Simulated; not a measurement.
# Bands of BaGe along high-symmetry lines

BaGe (space group Cmcm, No. 63), a = 5.057 Å, b = 11.942 Å and c = 4.299 Å. The plot shows bands taken from an LDA calculation by the program (a plane-wave cutoff of 420 eV and 8 × 8 × 10 k-points). Dots are the computed points. Zero is the Fermi level.

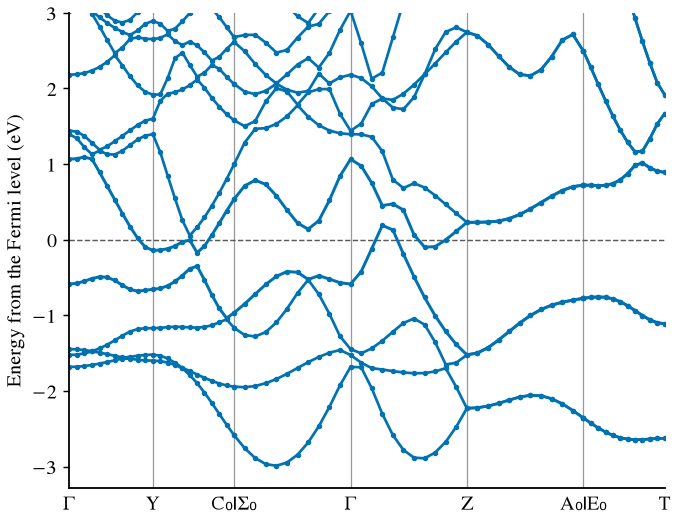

Two bands cross the Fermi level on these lines, so there is no gap. The lowest of them runs from −1.52 eV at Z to 0.19 eV between Γ and Z (about 27 % of the way from Γ). Another, higher up, runs from −0.17 eV between C₀ and Y (about 45 % of the way from C₀) to 1.09 eV between Γ and Y (about 18 % of the way from Γ). Spin–orbit coupling isn't included.

Run time: 35 s on 4 threads of Arm Neoverse V1, shared host (SCF, bands and DOS, LDA, BaGe, 4 atoms, k-mesh 8×8×10, cutoff 420 eV, dense mesh 12×12×14).
